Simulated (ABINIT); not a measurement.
# A GW run on BP (F-43m) in ABINIT, with inputs changed

Aim: change inputs of a GW run on BP (F-43m) and see what moves.

Calculated with ABINIT 10.8.3; PBE and many-body steps on it, plane waves.

## Step 1: The structure

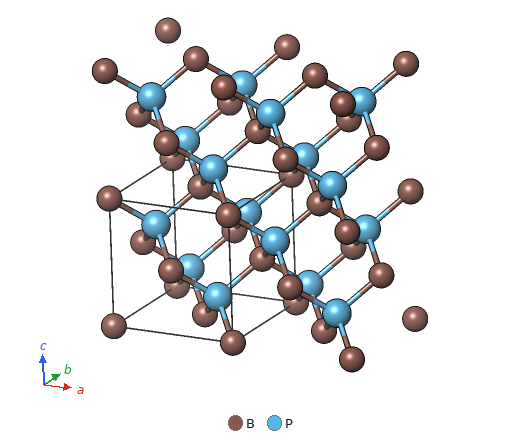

The starting structure, seen slightly off an axis (boron brown, phosphorus blue). 2×1×2 cells are drawn. This picture shows the conventional cell, with its axes. Bonds to atoms that aren't drawn are left out. Some periodic images of atoms are drawn too.

The cell and positions come from the Crystallography Open Database and are kept as given unless a step says otherwise.

## Step 2: Screening, 6×6×6 mesh, 101 bands, screening to 228.6 eV

This step: ABINIT 10.8.3; RPA screening on PBE, plane waves, norm-conserving pseudopotentials.

The RPA dielectric matrix is built and inverted for each q.

Contents of run.abi:

```
acell 3*1.0 Angstrom
rprim 
  0.000000000000 2.269000000000 2.269000000000
  2.269000000000 0.000000000000 2.269000000000
  2.269000000000 2.269000000000 0.000000000000
ntypat 2
znucl 5 15
natom 2
typat 1 2
xred 
  0.000000000000 0.000000000000 0.000000000000
  0.250000000000 0.250000000000 0.250000000000
pp_dirpath "pseudos"
pseudos "B.upf, P.upf"
ecut 34
ngkpt 6 6 6
nshiftk 1
shiftk 0 0 0
kptopt 1
chksymbreak 0
istwfk *1
occopt 1
irdwfk 1
optdriver 3
nband 101
ecuteps 8.4
inclvkb 2
awtr 1
symchi 1
indata_prefix "in"
outdata_prefix "out"
tmpdata_prefix "tmp"
```

On the command line:

```
$ OMP_NUM_THREADS=1 mpirun -n 8 abinit run.abi > log
```

Output:

```text
.Version 10.8.3 of ABINIT. v10.8.2 released Aug 2026.

 Symmetries : space group F-4 3 m (#216); Bravais cF (face-center cubic)
[... echo of the input left out ...]
== DATASET  1 ==================================================================
-   mpi_nproc: 8, omp_nthreads: 1 (-1 if OMP is not activated)

--- !DatasetInfo
iteration_state: {dtset: 1, }
dimensions: {natom: 2, nkpt: 16, mband: 101, nsppol: 1, nspinor: 1, nspden: 1, mpw: 1524, }
cutoff_energies: {ecut:  34.0, pawecutdg:  -1.0, }
electrons: {nelect:   8.00000000E+00, charge:   0.00000000E+00, occopt:   1.00000000E+00, tsmear:   1.00000000E-02, }

 SCREENING: Calculation of the susceptibility and dielectric matrices

 Based on a program developped by R.W. Godby, V. Olevano, G. Onida, and L. Reining.
 Incorporated in ABINIT by V. Olevano, G.-M. Rignanese, and M. Torrent.
.Using double precision arithmetic ; gwpc =  8

[... cell and pseudopotentials left out ...]
--------------------------------------------------------------------------------

 ==== K-mesh for the wavefunctions ====
 Number of points in the irreducible wedge :    16
[... list of points left out ...]
 Together with 24 symmetry operations and time-reversal symmetry
 yields   216 points in the full Brillouin Zone.

 ==== Q-mesh for the screening function ====
 Number of points in the irreducible wedge :    16
[... list of points left out ...]
 Together with 24 symmetry operations and time-reversal symmetry
 yields   216 points in the full Brillouin Zone.

 setmesh: FFT mesh size selected  =    24x   24x   24
          total number of points  =        13824

 vcoul_init : cutoff-mode = AUXILIARY_FUNCTION
 q-points for optical limit:   1
     1)      0.000010    0.000020    0.000030

- screening: taking advantage of time-reversal symmetry
- Maximum band index for partially occupied states nbvw = 4
- Remaining bands to be divided among processors   nbcw = 97
- Number of bands treated by each node ~12

 Number of electrons calculated from density =    8.0000; Expected =    8.0000
 average of density, n =  0.050741
 r_s =    1.6757
 omega_plasma =   21.7288 [eV]

 calculating chi0 at frequencies [eV] :
  1    0.000000E+00    0.000000E+00
  2    0.000000E+00    2.172879E+01

--------------------------------------------------------------------------------
  q-point number  1        q = ( 0.000000, 0.000000, 0.000000) [r.l.u.]
--------------------------------------------------------------------------------
[... chi0 elements left out ...]
 For q-point:  0.000010 0.000020 0.000030
  dielectric constant =   9.7372
  dielectric constant without local fields =  10.6501

  Average fulfillment of the sum rule on Im[epsilon] for q-point    1 :     91.06  [%]
[... wings left out ...]
  q-point number  2        q = ( 0.166667, 0.000000, 0.000000) [r.l.u.]
--------------------------------------------------------------------------------
[... chi0 elements left out ...]
  Average fulfillment of the sum rule on Im[epsilon] for q-point    2 :     94.57  [%]

 [... 14 further q-points ...]
```

Wall time 20 s (8 MPI ranks of Arm Neoverse V2, shared host); peak memory 1.1 GiB; 2.7 min of CPU time.

Numbers from this step:

- ε∞ with local fields, on this mesh, along the program's q direction: 9.737
- the same without local fields: 10.65
- plasma frequency: 21.73 eV
- plane waves in the screening matrix: 169

Local fields lower ε∞ by 9 %.

## Step 3: Base

The self-energy is evaluated for the states that the input lists, and the levels follow from it, in one-shot runs by the linearised quasiparticle equation.

This step: G0W0 on PBE, plane waves, norm-conserving pseudopotentials.

run.abi, as its differences from that of step 2:

```diff
@@ -23,8 +23,17 @@
 irdwfk 1
-optdriver 3
+optdriver 4
 nband 101
+gwcalctyp 0
+ecutsigx 34
+symsigma 1
+nkptgw 2
+kptgw 
+  0.0000000000 0.0000000000 0.0000000000
+  0.5000000000 0.5000000000 0.0000000000
+bdgw 
+  2 7
+  3 6
 ecuteps 8.4
-inclvkb 2
-awtr 1
-symchi 1
+irdscr 1
+ppmodel 1
 indata_prefix "in"
```

Output:

```text
.Version 10.8.3 of ABINIT. v10.8.2 released Aug 2026.

 Symmetries : space group F-4 3 m (#216); Bravais cF (face-center cubic)
[... echo of the input left out ...]
== DATASET  1 ==================================================================
-   mpi_nproc: 8, omp_nthreads: 1 (-1 if OMP is not activated)

--- !DatasetInfo
iteration_state: {dtset: 1, }
dimensions: {natom: 2, nkpt: 16, mband: 101, nsppol: 1, nspinor: 1, nspden: 1, mpw: 1524, }
cutoff_energies: {ecut:  34.0, pawecutdg:  -1.0, }
electrons: {nelect:   8.00000000E+00, charge:   0.00000000E+00, occopt:   1.00000000E+00, tsmear:   1.00000000E-02, }

 SIGMA: Calculation of the GW corrections

 Based on a program developped by R.W. Godby, V. Olevano, G. Onida, and L. Reining.
 Incorporated in ABINIT by V. Olevano, G.-M. Rignanese, and M. Torrent.
.Using double precision arithmetic ; gwpc =  8

[... cell and pseudopotentials left out ...]
--------------------------------------------------------------------------------

 ==== K-mesh for the wavefunctions ====
 Number of points in the irreducible wedge :    16
[... list of points left out ...]
 Together with 24 symmetry operations and time-reversal symmetry
 yields   216 points in the full Brillouin Zone.

 ==== Q-mesh for screening function ====
 Number of points in the irreducible wedge :    16
[... list of points left out ...]
 Together with 24 symmetry operations and time-reversal symmetry
 yields   216 points in the full Brillouin Zone.

 vcoul_init : cutoff-mode = AUXILIARY_FUNCTION
 q-points for optical limit:   1
     1)      0.000010    0.000020    0.000030
 setmesh: FFT mesh size selected  =    32x   32x   32
          total number of points  =        32768

 Number of electrons calculated from density =    8.0000; Expected =    8.0000
 average of density, n =  0.050741
 r_s =    1.6757
 omega_plasma =   21.7288 [eV]

 === KS Band Gaps ===
  >>>> For spin  1
   Minimum direct gap =   3.4068 [eV], located at k-point      :   0.0000  0.0000  0.0000
   Fundamental gap    =   1.3473 [eV], Top of valence bands at :   0.0000  0.0000  0.0000
                                       Bottom of conduction at :   0.5000  0.5000  0.0000
 SIGMA fundamental parameters:
 PLASMON POLE MODEL  1
 number of plane-waves for SigmaX                 1459
 number of plane-waves for SigmaC and W            169
 number of plane-waves for wavefunctions          1459
 number of bands                                   101
 number of independent spin polarizations            1
 number of spinorial components                      1
 number of k-points in IBZ                          16
 number of q-points in IBZ                          16
 number of symmetry operations                      24
 number of k-points in BZ                          216
 number of q-points in BZ                          216
 number of frequencies for dSigma/dE                 9
 frequency step for dSigma/dE [eV]                0.25
 number of omega for Sigma on real axis              0
 max omega for Sigma on real axis  [eV]           0.00
 zcut for avoiding poles [eV]                     0.10

 EPSILON^-1 parameters (SCR file):
 dimension of the eps^-1 matrix on file            169
 dimension of the eps^-1 matrix used               169
 number of plane-waves for wavefunctions          1459
 number of bands                                   101
 number of q-points in IBZ                          16
 number of frequencies                               2
 number of real frequencies                          1
 number of imag frequencies                          1

 matrix elements of self-energy operator (all in [eV])

 Perturbative Calculation

--- !SelfEnergy_ee
iteration_state: {dtset: 1, }
kpoint     : [   0.000,    0.000,    0.000, ]
spin       : 1
KS_gap     :    3.407
QP_gap     :    4.274
Delta_QP_KS:    0.867
data: !SigmaeeData |
     Band     E0 <VxcDFT>   SigX SigC(E0)      Z dSigC/dE  Sig(E)    E-E0       E
        2   7.266 -13.300 -15.048   0.983   0.792  -0.263 -13.906  -0.606   6.660
        3   7.266 -13.300 -15.048   0.983   0.792  -0.263 -13.906  -0.606   6.660
        4   7.266 -13.300 -15.048   0.983   0.792  -0.263 -13.906  -0.606   6.660
        5  10.672 -12.025  -7.238  -4.458   0.793  -0.261 -11.764   0.262  10.934
        6  10.672 -12.025  -7.238  -4.458   0.793  -0.261 -11.764   0.262  10.934
        7  10.672 -12.025  -7.238  -4.458   0.793  -0.261 -11.764   0.262  10.934

--- !SelfEnergy_ee
iteration_state: {dtset: 1, }
kpoint     : [   0.500,    0.500,    0.000, ]
spin       : 1
KS_gap     :    5.461
QP_gap     :    6.352
Delta_QP_KS:    0.891
data: !SigmaeeData |
     Band     E0 <VxcDFT>   SigX SigC(E0)      Z dSigC/dE  Sig(E)    E-E0       E
        3   3.152 -12.497 -15.992   2.469   0.773  -0.293 -13.290  -0.793   2.359
        4   3.152 -12.497 -15.992   2.469   0.773  -0.293 -13.290  -0.793   2.359
        5   8.613 -10.826  -6.523  -4.181   0.805  -0.243 -10.728   0.098   8.711
        6   8.933 -10.680  -6.271  -4.222   0.809  -0.235 -10.529   0.151   9.084

== END DATASET(S) ==============================================================
================================================================================

 -outvars: echo values of variables after computation  --------
           etotal      0.0000000000E+00
            nband         101
             nkpt          16
          spgroup         216
 [... the other variables as echoed above ...]

 Calculation completed.
```

Wall time 5.3 s (8 MPI ranks); peak memory 1.1 GiB; 41 s of CPU time.

Numbers from this step:

* G0W0 gap on the points computed: 2.051 eV
* starting gap on the mesh: 1.347 eV
* k of the valence top: 0, 0, 0
* k of the conduction bottom: 0.5, 0.5, 0
* Z at the valence top: 0.792
* Z at the conduction bottom: 0.805
* least direct G0W0 gap on the computed points: 4.274 eV

The gap on the mesh goes from 1.35 eV to 2.05 eV, a correction of +0.70 eV.

## Step 4: Coulomb singularity

run.abi, as its differences from that of step 3:

```diff
@@ -38,2 +38,3 @@
 ppmodel 1
+gw_icutcoul 0
 indata_prefix "in"
```

Output:

```text
.Version 10.8.3 of ABINIT. v10.8.2 released Aug 2026.

 Symmetries : space group F-4 3 m (#216); Bravais cF (face-center cubic)
[... echo of the input left out ...]
== DATASET  1 ==================================================================
-   mpi_nproc: 8, omp_nthreads: 1 (-1 if OMP is not activated)

--- !DatasetInfo
iteration_state: {dtset: 1, }
dimensions: {natom: 2, nkpt: 16, mband: 101, nsppol: 1, nspinor: 1, nspden: 1, mpw: 1524, }
cutoff_energies: {ecut:  34.0, pawecutdg:  -1.0, }
electrons: {nelect:   8.00000000E+00, charge:   0.00000000E+00, occopt:   1.00000000E+00, tsmear:   1.00000000E-02, }

 SIGMA: Calculation of the GW corrections

 Based on a program developped by R.W. Godby, V. Olevano, G. Onida, and L. Reining.
 Incorporated in ABINIT by V. Olevano, G.-M. Rignanese, and M. Torrent.
.Using double precision arithmetic ; gwpc =  8

[... cell and pseudopotentials left out ...]
--------------------------------------------------------------------------------

 ==== K-mesh for the wavefunctions ====
 Number of points in the irreducible wedge :    16
[... list of points left out ...]
 Together with 24 symmetry operations and time-reversal symmetry
 yields   216 points in the full Brillouin Zone.

 ==== Q-mesh for screening function ====
 Number of points in the irreducible wedge :    16
[... list of points left out ...]
 Together with 24 symmetry operations and time-reversal symmetry
 yields   216 points in the full Brillouin Zone.

 === Spherical cutoff ===

  Cutoff radius .........    20.1078 [Bohr]
  Volume of the sphere ..   34055.23 [Bohr^3]
 q-points for optical limit:   1
     1)      0.000010    0.000020    0.000030
 setmesh: FFT mesh size selected  =    32x   32x   32
          total number of points  =        32768

[...]
number of omega for Sigma on real axis              0
 max omega for Sigma on real axis  [eV]           0.00
 zcut for avoiding poles [eV]                     0.10

 EPSILON^-1 parameters (SCR file):
 dimension of the eps^-1 matrix on file            169
 dimension of the eps^-1 matrix used               169
 number of plane-waves for wavefunctions          1459
 number of bands                                   101
 number of q-points in IBZ                          16
 number of frequencies                               2
 number of real frequencies                          1
 number of imag frequencies                          1

 matrix elements of self-energy operator (all in [eV])

 Perturbative Calculation

--- !SelfEnergy_ee
iteration_state: {dtset: 1, }
kpoint     : [   0.000,    0.000,    0.000, ]
spin       : 1
KS_gap     :    3.407
QP_gap     :    4.244
Delta_QP_KS:    0.837
data: !SigmaeeData |
     Band     E0 <VxcDFT>   SigX SigC(E0)      Z dSigC/dE  Sig(E)    E-E0       E
        2   7.266 -13.300 -15.010   1.015   0.795  -0.258 -13.852  -0.553   6.713
        3   7.266 -13.300 -15.010   1.015   0.795  -0.258 -13.852  -0.553   6.713
        4   7.266 -13.300 -15.010   1.015   0.795  -0.258 -13.852  -0.553   6.713
[...]
--- !SelfEnergy_ee
iteration_state: {dtset: 1, }
kpoint     : [   0.500,    0.500,    0.000, ]
spin       : 1
KS_gap     :    5.461
QP_gap     :    6.309
Delta_QP_KS:    0.848
data: !SigmaeeData |
     Band     E0 <VxcDFT>   SigX SigC(E0)      Z dSigC/dE  Sig(E)    E-E0       E
[...]
5   8.613 -10.826  -6.548  -4.194   0.806  -0.241 -10.759   0.067   8.680
        6   8.933 -10.680  -6.296  -4.239   0.810  -0.234 -10.562   0.118   9.051

== END DATASET(S) ==============================================================
================================================================================

 -outvars: echo values of variables after computation  --------
           etotal      0.0000000000E+00
            nband         101
             nkpt          16
          spgroup         216
 [... the other variables as echoed above ...]

 Calculation completed.
```

Elapsed: 5.2 s, on 8 MPI ranks; peak memory 1.1 GiB.

Numbers from this step:

| Item | Value |
| --- | --- |
| G0W0 gap on the points computed | 1.967 eV |
| starting gap on the mesh | 1.347 eV |
| k of the valence top | 0, 0, 0 |
| k of the conduction bottom | 0.5, 0.5, 0 |
| Z at the valence top | 0.795 |
| Z at the conduction bottom | 0.806 |
| least direct G0W0 gap on the computed points | 4.244 eV |

Against G0W0 in ABINIT (6×6×6 mesh, 101 bands, screening to 228.6 eV, Godby-Needs plasmon pole), the gap moves by −0.084 eV.

## Step 5: Side by side

Times are wall times on 8 MPI ranks of Arm Neoverse V2, shared host, good to a factor of about two. A run's time includes the screening step that it read.

```
                run   mesh  bands  screening cutoff (eV)  DFT gap (eV)  gap on the mesh (eV)  direct (eV)  ε∞ used  time
               base  6×6×6    101                  228.6         1.347                 2.051        4.274     9.74  25 s
Coulomb singularity  6×6×6    101                  228.6         1.347                 1.967        4.244     9.74  25 s
```

## Step 6: Outcome

- base: 2.051 eV
- Coulomb singularity: 1.967 eV
- known limits: not at the basis limit

What this shows: Coulomb singularity: −0.084 eV against base (keys changed: gw_icutcoul). Bands and cutoff are finite, so the gap is not at the basis limit. The miss can reach some tenths of an eV and take either sign; the mesh is an error of its own. In the G0W0 runs levels were corrected at 2 k points alone, so a gap called «on the mesh» is the least over those, and an edge elsewhere would be missed. A denser mesh or path gives a starting gap of 1.28 eV: the GW mesh misses a band edge, so its gaps are not the fundamental one.

[Paths, hosts, dates, memory and timing lines, banners, echoed tables and standing remarks are left out of the program output.]

[Logs are printed without paths, hosts, clocks, repeated set-up lines and the standing remarks that a program may print on its own settings, such as how far it seeks lower states.]

[Runs of the session that timed out or met a known fault of the program may be left out.]

[Hosts, paths, dates, database ids (printed as entryN), source tags and the programs' standing remarks are cut or masked in the printed files.]

[G0W0 gaps are taken among the corrected bands and points alone; a level outside them can change the order at an edge.]

[Where the unnamed code stands beside ABINIT at settings called matched, ABINIT's density can come from a denser mesh and the files from another edition; pairs whose starting gaps differed by over 0.03 eV were left out, so agreement reads better than it is.]
